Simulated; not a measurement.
# CsSnBr₃: electron bands

CsSnBr₃ (space group Pm3̄m, No. 221), a = 5.796 Å. The bands below were computed with PBE (a plane-wave cutoff of 420 eV and 4 × 4 × 4 k-points). Dots are the computed points. Zero is the top of the valence band.

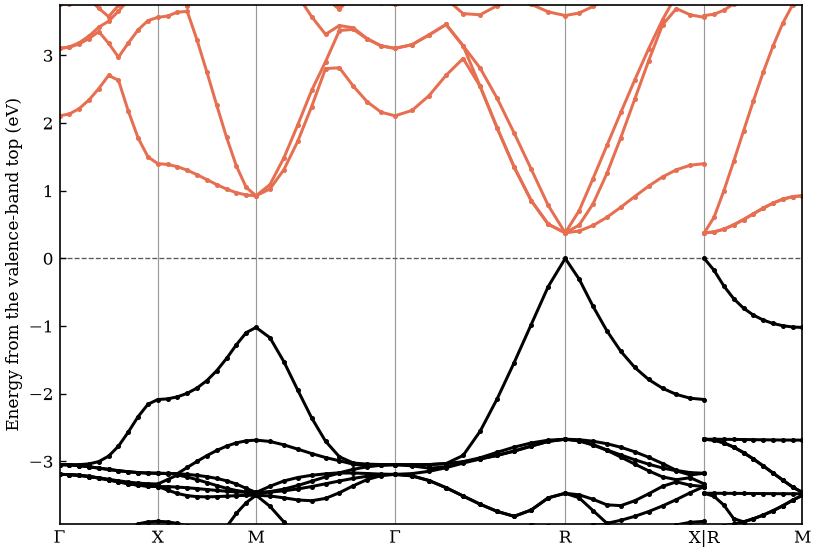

**Where on the path is the highest filled state?** At R.

**Where does the lowest empty state lie?** At R.

**Is the gap on this path direct, and how large is it?** Direct, 0.38 eV.

Spin–orbit coupling is left out; with Sn in the crystal it would split and shift some of these bands, gaps included.

Measured cost: 10 s on 1 × NVIDIA H100 80GB HBM3 (shared by up to 6 runs) with 3 threads of AMD EPYC 7R13 (Zen 3), shared host (SCF and bands, PBE, CsSnBr3, 5 atoms, k-mesh 4×4×4, cutoff 420 eV).
